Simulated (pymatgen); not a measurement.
# Site occupancy in a powder pattern: Cr for Al in Al₄B₂O₉

Al₄B₂O₉, monoclinic, space group C2/m (No. 12); a = 14.813 Å, b = 5.542 Å, c = 15.059 Å and β = 90.9°. Kinematic patterns for Cu Kα₁ radiation (1.5406 Å), with 5 %, 20 % and 40 % of the Al atoms replaced at random by Cr. Each pattern is scaled to its strongest line.

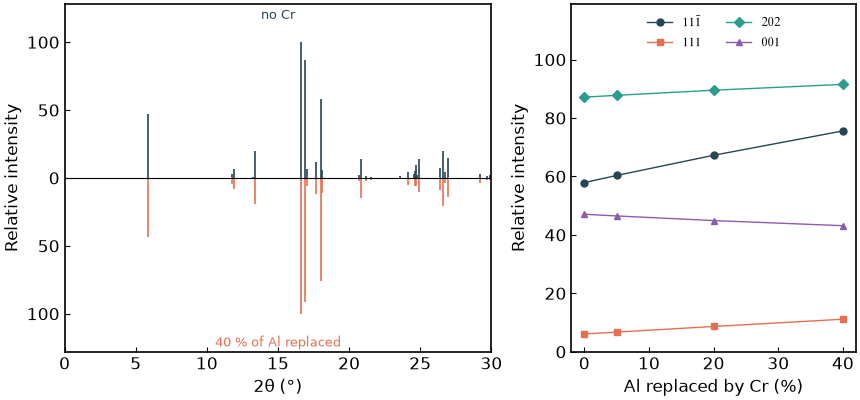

(111̄) at 18.03° changes most, from 58 % of the strongest line to 76 %. Cr has 24 electrons, Al 13, so the site scatters X-rays more strongly, and lines in which it adds to or cancels the other atoms grow or fade. The cell was kept fixed, so the lines stay where they are; in a real solid solution the lattice constants would change too and shift them.

Values given without a source come from calculations.

Measured cost of the runs behind these results (pymatgen, X-ray powder pattern, Al4B2O9): 4 runs, 1.2 s each, on 1 thread of Arm Neoverse V2, shared host.
